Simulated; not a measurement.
## Geometry relaxation of AlGaN2 (part 1 of 2)

AlGaN2 (4 atoms in the cell), computed with DFT LDA, scalar-relativistic, plane waves, PAW, no spin polarisation.

The structure derives from a Materials Project entry. It belongs to a series of runs on one base structure; here: all Al atoms moved 0.2 A in one direction; relaxed back. Figures and captions count atoms from 1; the log counts them from 0 in places.

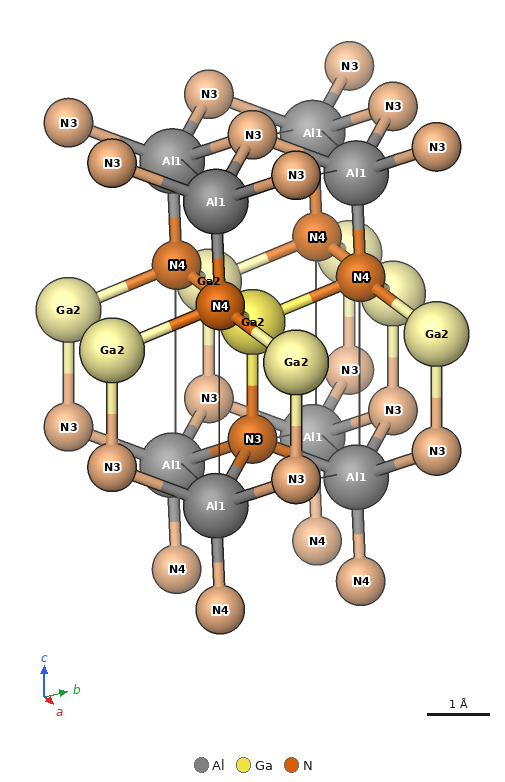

Fig. 1: The starting structure (ball-and-stick view of the cell of the calculation, seen slightly off an axis; neighbours outside the cell are drawn fainter; atoms are numbered from 1 in the order of the input). An atom can appear more than once, as a periodic image. Near neighbours in the periodic cell (some may lie outside the picture): Al has 4 N at 1.71 to 2.04 Å; Ga has 4 N at 1.92 to 1.94 Å; N has 3 Al at 1.90 to 2.04 Å and 1 Ga at 1.94 Å; N has 1 Al at 1.71 Å and 3 Ga at 1.92 Å.

The input:
```yaml
crystal:
  lattice:
    - [3.1194019683, 0.0, 0.0]
    - [-1.5597009841, 2.7014813491, 0.0]
    - [0.0, 0.0, 5.0520929712]
  atoms:
    - { symbol: Al, position: [-0.0283387948, -0.0147993801, 0.9739856479] }
    - { symbol: Ga, position: [0.6761129316, 0.33826646, 0.5057135257] }
    - { symbol: "N", position: [0.6761129316, 0.33826646, 0.121352852] }
    - { symbol: "N", position: [0.0094462649, 0.0049331267, 0.6353479845] }
basis:
  ecutwfc: 420
kpoints:
  mp_grid: { grid: [12, 12, 4] }
hamiltonian:
  xc: lda
scf:
  occupations: { method: gaussian, width: 0.05 }
output:
  forces: true
  stress: true
  eigenvalues: true
  write_density: true
  write_potential: true
  elf: true
  volumetric_format: npy
relax:
  adjacent_minimum: "off"
  f_tol: 0.01
  max_steps: 80
```

Launch command:
```bash
dft run input.yaml --threads 2 --pin off --max-ram 5120MiB --backend cpu --events-out ev --progress --plain --runs-dir out
```

What the program printed:
```
Warning: output.stress: scf.convergence.dr2_threshold = 1e-7 eV (the SCF's general default) is looser than the 4e-10 eV advised for a printed stress (1e-10 eV for each atom of the cell: 4). What an SCF threshold leaves in a stress goes as its square root, and in the free energy as the threshold itself, and one threshold admits the most on a small cell: of the crystals measured, under no hybrid functional and no lock of the moments, on runs that ended without the residual-converged pass, on stresses that held no estimate of that error, the worst erred by over 100 MPa in a component at 1e-7 eV an atom and by under 5 at 1e-10. Every solve of this run answers to scf.convergence.dr2_threshold, and the tensor of one is reported: a single SCF on the reported geometry and on this run's grids (its basis.xc_grid and basis.ecutrho_ratio typed), with scf.convergence.dr2_threshold at 4e-10 eV or tighter, prints it and tightens no other solve. Else set scf.convergence.dr2_threshold to 4e-10 eV or tighter. The threshold is an SCF's pass mark: one that does not reach it within its budget of iterations ends unconverged, or closes short of it on a stop that the run arms, and scf.convergence.dr2_threshold's page says what that costs each kind of run
Engine: dft, x86_64-unknown-linux-gnu
Pseudopotentials: kind: paw
Pseudopotential: Al, paw, valence charge 3, recommended cutoff 420 eV (normal), Al.paw
Pseudopotential: Ga, paw, valence charge 13, recommended cutoff 420 eV (normal), Ga.paw
Pseudopotential: N, paw, valence charge 5, recommended cutoff 420 eV (normal), N.paw
Functional definition: SPW92
  exchange = slater_x
  correlation = pw_c
Crystal: 4 atoms, lattice volume = 42.574 Å³
Basis set: ecut = 420 eV, 833 PW (Γ)
Bands: 17, of which v1, the nominal top of the filled ones, is band 13 counted from 1 (12 counted from 0)
Symmetry: 1 space group operations
Space group: P1 (ITA 1), of the structure as read, at distance tolerance 3.5e-5 Å
k-points: 292 of 576 (time reversal used)
Non-local potential: Al, projectors of the file, l = 0: 2, l = 1: 2, l = 2: 1
Non-local potential: Ga, projectors of the file, l = 0: 2, l = 1: 2, l = 2: 3, l = 3: 1
Non-local potential: N, projectors of the file, l = 0: 2, l = 1: 2, l = 2: 1
PAW form: soft (Blöchl's): semilocal exchange-correlation on the pseudo side does not see the compensation charge
PAW frozen core: Al, regenerated for the run's functional, and the local potential with it (the file was generated under x = pbe(κ = 0.804, μ = 0.2195149727645171), c = pbe(β = 0.06672455060314922))
PAW frozen core: Ga, regenerated for the run's functional, and the local potential with it (the file was generated under x = pbe(κ = 0.804, μ = 0.2195149727645171), c = pbe(β = 0.06672455060314922))
PAW frozen core: N, regenerated for the run's functional, and the local potential with it (the file was generated under x = pbe(κ = 0.804, μ = 0.2195149727645171), c = pbe(β = 0.06672455060314922))
PAW one-centre angular grid: Al, 110 points (default); XC on 64 Gauss nodes
PAW one-centre angular grid: Ga, 590 points (default); XC on 64 Gauss nodes
PAW one-centre angular grid: N, 110 points (default); XC on 64 Gauss nodes
Initial density: superposition of atomic densities (neutral atoms: chi_scale 0, normalization atom), corrected by the library's trained network
Initial wavefunctions: pseudopotential atomic-orbital guess
Functional: x = slater, c = lda
SCF iter   1: F=—  HF=-4971.490662 eV  |F-HF|=—  |Δ(HF+E_count)|=         —  Δρ=1.17e-2  dr2=6.21e-2  ethr=1.77e-3  ⟨swp⟩=5.2  Hψ=25068  notcnv=0
preconditioner: auto → none  [insulator: Δε(μ)=2.376 eV  Ē_g=15.768 eV  σ=0.050 eV  W_gap=1.00  n_scr=10 (ndim 8)  ℏωp=29.0 eV  f_vac=0.000  D(μ)=0.00/eV (n_scr^D=0)  ε∞_Penn≈4.4]
SCF iter   2: F=—  HF=-4971.472740 eV  |F-HF|=—  |Δ(HF+E_count)|=   1.79e-2  Δρ=3.10e-3  dr2=3.28e-3  ethr=2.39e-4  ⟨swp⟩=2.7  Hψ=9590  notcnv=0
SCF iter   3: F=—  HF=-4971.471611 eV  |F-HF|=—  |Δ(HF+E_count)|=   1.13e-3  Δρ=1.12e-3  dr2=2.12e-4  ethr=1.26e-5  ⟨swp⟩=2.3  Hψ=6836  notcnv=0
SCF iter   4: F=—  HF=-4971.471555 eV  |F-HF|=—  |Δ(HF+E_count)|=   5.55e-5  Δρ=1.95e-4  dr2=1.62e-5  ethr=8.16e-7  ⟨swp⟩=2.3  Hψ=8934  notcnv=0
iter 5 did not close the SCF: its close was put off for the readings that it lacked (scf_convergence_deferred on its scf_iter line)
SCF iter   5: F=-4971.471539 eV  HF=-4971.471540 eV  |F-HF|=4.09e-7  |Δ(HF+E_count)|=   1.55e-5  Δρ=6.31e-5  dr2=9.54e-7  ethr=6.23e-8  ⟨swp⟩=2.0  Hψ=8753  notcnv=0
SCF iter   6: F=-4971.471540 eV  HF=-4971.471540 eV  |F-HF|=3.60e-8  |Δ(HF+E_count)|=   7.97e-8  Δρ=1.12e-5  dr2=5.77e-8  ethr=3.67e-9  ⟨swp⟩=6.1  Hψ=32071  notcnv=0
SCF 1 converged in 6 iterations: F = -4971.471540 eV  dr2 = 5.77e-8
  greatest PAW one-centre occupation: 0.996 electrons in one spin orbital (limit 2), on the Ga atom at site 1 (counted from 0), in its partial waves of l = 2
relax step   1: F+E_penalty+E_count = -4971.47153952 eV  Δ(F+E_penalty+E_count) = +0.000e0 eV  max|allowed force component| = 5.090e0 eV/Å  Δτ_max = 0.0000 Å  (6 SCF iters, dr2 threshold 2.50e-6 eV, accepted)
Initial density: handed on by an earlier stage of this run
Initial wavefunctions: those handed on with the density
iter 1 solved again at ethr=1.77e-4 eV; its pass at ethr=3.10e-3 eV (dr2=4.60e-2 eV) is discarded
SCF iter   1: F=—  HF=-4971.797557 eV  |F-HF|=—  |Δ(HF+E_count)|=         —  Δρ=1.27e-2  dr2=4.53e-2  ethr=1.77e-4  ⟨swp⟩=1.0  Hψ=24769  notcnv=0
preconditioner: auto → none  [insulator: Δε(μ)=2.957 eV  Ē_g=15.790 eV  σ=0.050 eV  W_gap=1.00  n_scr=10 (ndim 8)  ℏωp=29.0 eV  f_vac=0.000  D(μ)=0.00/eV (n_scr^D=0)  ε∞_Penn≈4.4]
SCF iter   2: F=—  HF=-4971.783252 eV  |F-HF|=—  |Δ(HF+E_count)|=   1.43e-2  Δρ=4.28e-3  dr2=2.93e-3  ethr=1.74e-4  ⟨swp⟩=2.0  Hψ=7805  notcnv=0
SCF iter   3: F=—  HF=-4971.782501 eV  |F-HF|=—  |Δ(HF+E_count)|=   7.50e-4  Δρ=1.21e-3  dr2=2.95e-4  ethr=1.13e-5  ⟨swp⟩=2.1  Hψ=8125  notcnv=0
SCF iter   4: F=—  HF=-4971.782455 eV  |F-HF|=—  |Δ(HF+E_count)|=   4.62e-5  Δρ=3.93e-4  dr2=3.47e-5  ethr=1.13e-6  ⟨swp⟩=2.0  Hψ=8624  notcnv=0
iter 5 did not close the SCF: its close was put off for the readings that it lacked (scf_convergence_deferred on its scf_iter line)
SCF iter   5: F=-4971.782455 eV  HF=-4971.782455 eV  |F-HF|=4.64e-7  |Δ(HF+E_count)|=   2.24e-7  Δρ=7.21e-5  dr2=7.87e-7  ethr=1.33e-7  ⟨swp⟩=2.0  Hψ=8430  notcnv=0
SCF iter   6: F=-4971.782456 eV  HF=-4971.782456 eV  |F-HF|=1.18e-7  |Δ(HF+E_count)|=   6.82e-7  Δρ=2.04e-5  dr2=1.27e-7  ethr=3.03e-9  ⟨swp⟩=6.0  Hψ=31916  notcnv=0
SCF 2 converged in 6 iterations: F = -4971.782456 eV  dr2 = 1.27e-7
relax step   2: F+E_penalty+E_count = -4971.78245553 eV  Δ(F+E_penalty+E_count) = -3.109e-1 eV  max|allowed force component| = 2.402e0 eV/Å  Δτ_max = 0.0711 Å  (6 SCF iters, dr2 threshold 1.00e-4 eV, accepted)
SCF iter   1: F=—  HF=-4971.937671 eV  |F-HF|=—  |Δ(HF+E_count)|=         —  Δρ=9.92e-3  dr2=4.26e-2  ethr=2.03e-3  ⟨swp⟩=3.5  Hψ=18577  notcnv=0
preconditioner: auto → none  [insulator: Δε(μ)=3.064 eV  Ē_g=15.764 eV  σ=0.050 eV  W_gap=1.00  n_scr=10 (ndim 8)  ℏωp=29.0 eV  f_vac=0.000  D(μ)=0.00/eV (n_scr^D=0)  ε∞_Penn≈4.4]
SCF iter   2: F=—  HF=-4971.922512 eV  |F-HF|=—  |Δ(HF+E_count)|=   1.52e-2  Δρ=3.17e-3  dr2=2.82e-3  ethr=1.64e-4  ⟨swp⟩=2.2  Hψ=9472  notcnv=0
SCF iter   3: F=—  HF=-4971.921782 eV  |F-HF|=—  |Δ(HF+E_count)|=   7.31e-4  Δρ=1.07e-3  dr2=4.25e-4  ethr=1.08e-5  ⟨swp⟩=3.0  Hψ=8906  notcnv=0
SCF iter   4: F=—  HF=-4971.921666 eV  |F-HF|=—  |Δ(HF+E_count)|=   1.15e-4  Δρ=3.57e-4  dr2=2.43e-5  ethr=1.63e-6  ⟨swp⟩=2.2  Hψ=7866  notcnv=0
iter 5 did not close the SCF: its close was put off for the readings that it lacked (scf_convergence_deferred on its scf_iter line)
SCF iter   5: F=-4971.921663 eV  HF=-4971.921664 eV  |F-HF|=5.06e-7  |Δ(HF+E_count)|=   2.51e-6  Δρ=4.81e-5  dr2=4.08e-7  ethr=9.36e-8  ⟨swp⟩=2.2  Hψ=8362  notcnv=0
SCF iter   6: F=-4971.921664 eV  HF=-4971.921664 eV  |F-HF|=7.46e-8  |Δ(HF+E_count)|=   1.13e-7  Δρ=1.77e-5  dr2=6.48e-8  ethr=1.57e-9  ⟨swp⟩=5.9  Hψ=31290  notcnv=0
SCF 3 converged in 6 iterations: F = -4971.921664 eV  dr2 = 6.48e-8
relax step   3: F+E_penalty+E_count = -4971.92166353 eV  Δ(F+E_penalty+E_count) = -1.392e-1 eV  max|allowed force component| = 8.105e-2 eV/Å  Δτ_max = 0.0766 Å  (6 SCF iters, dr2 threshold 1.00e-4 eV, accepted)
SCF iter   1: F=—  HF=-4971.921911 eV  |F-HF|=—  |Δ(HF+E_count)|=         —  Δρ=8.09e-4  dr2=1.59e-4  ethr=4.43e-6  ⟨swp⟩=2.1  Hψ=14627  notcnv=0
preconditioner: auto → none  [insulator: Δε(μ)=3.084 eV  Ē_g=15.724 eV  σ=0.050 eV  W_gap=1.00  n_scr=10 (ndim 8)  ℏωp=29.0 eV  f_vac=0.000  D(μ)=0.00/eV (n_scr^D=0)  ε∞_Penn≈4.4]
SCF iter   2: F=—  HF=-4971.921859 eV  |F-HF|=—  |Δ(HF+E_count)|=   5.19e-5  Δρ=2.91e-4  dr2=1.37e-5  ethr=6.13e-7  ⟨swp⟩=2.2  Hψ=10961  notcnv=0
SCF iter   3: F=—  HF=-4971.921856 eV  |F-HF|=—  |Δ(HF+E_count)|=   3.21e-6  Δρ=9.43e-5  dr2=2.01e-6  ethr=5.27e-8  ⟨swp⟩=3.0  Hψ=8726  notcnv=0
iter 4 did not close the SCF: its close was put off for the readings that it lacked (scf_convergence_deferred on its scf_iter line)
SCF iter   4: F=-4971.921855 eV  HF=-4971.921855 eV  |F-HF|=3.73e-8  |Δ(HF+E_count)|=   2.45e-7  Δρ=2.60e-5  dr2=1.17e-7  ethr=7.75e-9  ⟨swp⟩=2.1  Hψ=8226  notcnv=0
iter 5 did not close the SCF: its close was put off for the readings that it lacked (scf_convergence_deferred on its scf_iter line)
SCF iter   5: F=-4971.921855 eV  HF=-4971.921855 eV  |F-HF|=9.09e-10  |Δ(HF+E_count)|=   6.53e-8  Δρ=5.05e-6  dr2=4.24e-9  ethr=4.49e-10  ⟨swp⟩=2.1  Hψ=8310  notcnv=0
SCF iter   6: F=-4971.921855 eV  HF=-4971.921855 eV  |F-HF|=2.23e-9  |Δ(HF+E_count)|=   4.43e-9  Δρ=2.14e-6  dr2=1.12e-9  ethr=1.63e-11  ⟨swp⟩=4.7  Hψ=26875  notcnv=0
SCF 4 converged in 6 iterations: F = -4971.921855 eV  dr2 = 1.12e-9
relax step   4: F+E_penalty+E_count = -4971.92185546 eV  Δ(F+E_penalty+E_count) = -1.919e-4 eV  max|allowed force component| = 2.736e-2 eV/Å  Δτ_max = 0.0039 Å  (6 SCF iters, dr2 threshold 4.11e-7 eV, accepted)
SCF iter   1: F=—  HF=-4971.921854 eV  |F-HF|=—  |Δ(HF+E_count)|=         —  Δρ=3.07e-4  dr2=5.15e-5  ethr=1.91e-6  ⟨swp⟩=2.0  Hψ=14237  notcnv=0
preconditioner: auto → none  [insulator: Δε(μ)=3.086 eV  Ē_g=15.719 eV  σ=0.050 eV  W_gap=1.00  n_scr=10 (ndim 8)  ℏωp=29.0 eV  f_vac=0.000  D(μ)=0.00/eV (n_scr^D=0)  ε∞_Penn≈4.4]
SCF iter   2: F=—  HF=-4971.921838 eV  |F-HF|=—  |Δ(HF+E_count)|=   1.62e-5  Δρ=9.45e-5  dr2=4.40e-6  ethr=1.98e-7  ⟨swp⟩=2.5  Hψ=9676  notcnv=0
SCF iter   3: F=—  HF=-4971.921836 eV  |F-HF|=—  |Δ(HF+E_count)|=   1.19e-6  Δρ=4.93e-5  dr2=4.04e-7  ethr=1.69e-8  ⟨swp⟩=2.0  Hψ=6610  notcnv=0
iter 4 did not close the SCF: its close was put off for the readings that it lacked (scf_convergence_deferred on its scf_iter line)
SCF iter   4: F=-4971.921836 eV  HF=-4971.921836 eV  |F-HF|=7.14e-9  |Δ(HF+E_count)|=   4.47e-8  Δρ=1.25e-5  dr2=2.40e-8  ethr=1.55e-9  ⟨swp⟩=2.3  Hψ=8600  notcnv=0
iter 5 did not close the SCF: its close was put off for the readings that it lacked (scf_convergence_deferred on its scf_iter line)
SCF iter   5: F=-4971.921836 eV  HF=-4971.921836 eV  |F-HF|=9.68e-10  |Δ(HF+E_count)|=   1.40e-9  Δρ=2.78e-6  dr2=1.35e-9  ethr=9.22e-11  ⟨swp⟩=2.3  Hψ=8527  notcnv=0
SCF iter   6: F=-4971.921836 eV  HF=-4971.921836 eV  |F-HF|=9.09e-13  |Δ(HF+E_count)|=  1.24e-10  Δρ=6.96e-7  dr2=7.19e-11  ethr=5.21e-12  ⟨swp⟩=4.2  Hψ=26242  notcnv=0
SCF 5 converged in 6 iterations: F = -4971.921836 eV  dr2 = 7.19e-11
relax step   5: F+E_penalty+E_count = -4971.92183638 eV  Δ(F+E_penalty+E_count) = +1.909e-5 eV  max|allowed force component| = 3.532e-2 eV/Å  Δτ_max = 0.0023 Å  (6 SCF iters, rejected (line search))
SCF iter   1: F=—  HF=-4971.921872 eV  |F-HF|=—  |Δ(HF+E_count)|=         —  Δρ=3.07e-4  dr2=5.16e-5  ethr=1.98e-6  ⟨swp⟩=2.0  Hψ=14230  notcnv=0
preconditioner: auto → none  [insulator: Δε(μ)=3.085 eV  Ē_g=15.723 eV  σ=0.050 eV  W_gap=1.00  n_scr=10 (ndim 8)  ℏωp=29.0 eV  f_vac=0.000  D(μ)=0.00/eV (n_scr^D=0)  ε∞_Penn≈4.4]
SCF iter   2: F=—  HF=-4971.921857 eV  |F-HF|=—  |Δ(HF+E_count)|=   1.57e-5  Δρ=9.43e-5  dr2=4.40e-6  ethr=1.99e-7  ⟨swp⟩=2.5  Hψ=9654  notcnv=0
SCF iter   3: F=—  HF=-4971.921856 eV  |F-HF|=—  |Δ(HF+E_count)|=   1.19e-6  Δρ=4.92e-5  dr2=4.02e-7  ethr=1.69e-8  ⟨swp⟩=2.0  Hψ=6610  notcnv=0
iter 4 did not close the SCF: its close was put off for the readings that it lacked (scf_convergence_deferred on its scf_iter line)
SCF iter   4: F=-4971.921855 eV  HF=-4971.921855 eV  |F-HF|=7.06e-9  |Δ(HF+E_count)|=   4.30e-8  Δρ=1.25e-5  dr2=2.38e-8  ethr=1.55e-9  ⟨swp⟩=2.3  Hψ=8611  notcnv=0
iter 5 did not close the SCF: its close was put off for the readings that it lacked (scf_convergence_deferred on its scf_iter line)
SCF iter   5: F=-4971.921855 eV  HF=-4971.921855 eV  |F-HF|=9.96e-10  |Δ(HF+E_count)|=   1.72e-9  Δρ=2.79e-6  dr2=1.36e-9  ethr=9.17e-11  ⟨swp⟩=2.3  Hψ=8532  notcnv=0
SCF iter   6: F=-4971.921855 eV  HF=-4971.921855 eV  |F-HF|=3.64e-12  |Δ(HF+E_count)|=  1.16e-10  Δρ=6.98e-7  dr2=7.20e-11  ethr=5.24e-12  ⟨swp⟩=4.2  Hψ=26237  notcnv=0
SCF 6 converged in 6 iterations: F = -4971.921855 eV  dr2 = 7.20e-11
relax step   6: F+E_penalty+E_count = -4971.92185547 eV  Δ(F+E_penalty+E_count) = -1.442e-9 eV  max|allowed force component| = 2.735e-2 eV/Å  Δτ_max = 0.0000 Å  (6 SCF iters, accepted)
```

The LDA relaxation behind this (4 atoms in its input) took 73 s of wall time on 2 threads of Intel Xeon Platinum 8259CL (Skylake/Cascade Lake), with a peak memory of 0.6 GiB. The host was shared with other jobs. The program was a development build.
